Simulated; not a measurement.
# C on the P site in GaP: how the atoms around it move

C on the P site in GaP, a crystal with space group F4̄3m: neutral, in a supercell of 54 atoms whose total spin moment was set to 1 μB. The atoms were relaxed with r²SCAN.

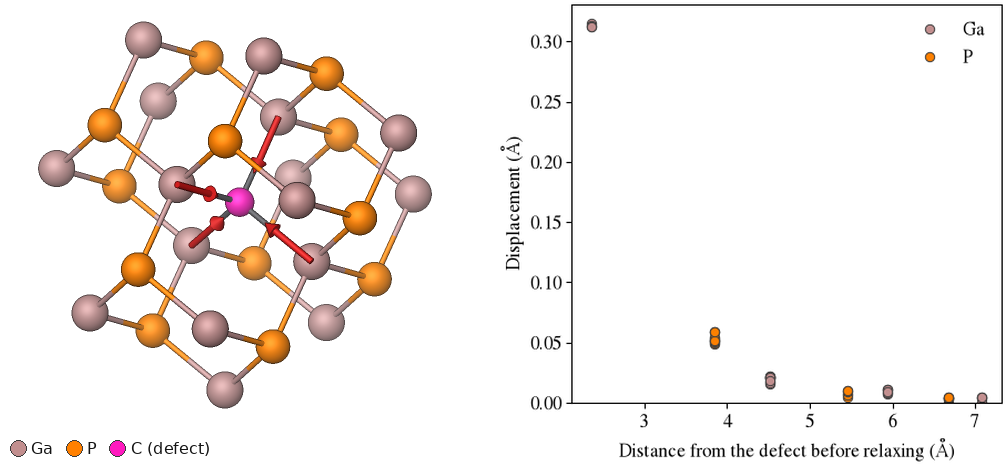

Left: the surroundings of the defect before relaxing, with arrows 5 times as long as the displacements. Right: how far each other atom moves.

The nearest neighbours of the C atom are four Ga. Their distance from it shrinks from 2.36 to 2.05 Å on average. The largest displacement of another atom is 0.31 Å; beyond 5.8 Å, half the shortest distance between a defect and its periodic image, no atom moves by more than 0.02 Å.

Run time: 23 min on 4 threads of Arm Neoverse V2, shared host (relaxation of atoms, r2SCAN, spin-polarised, Ga27P26C, 54 atoms, k-mesh 2×2×2, cutoff 500 eV).
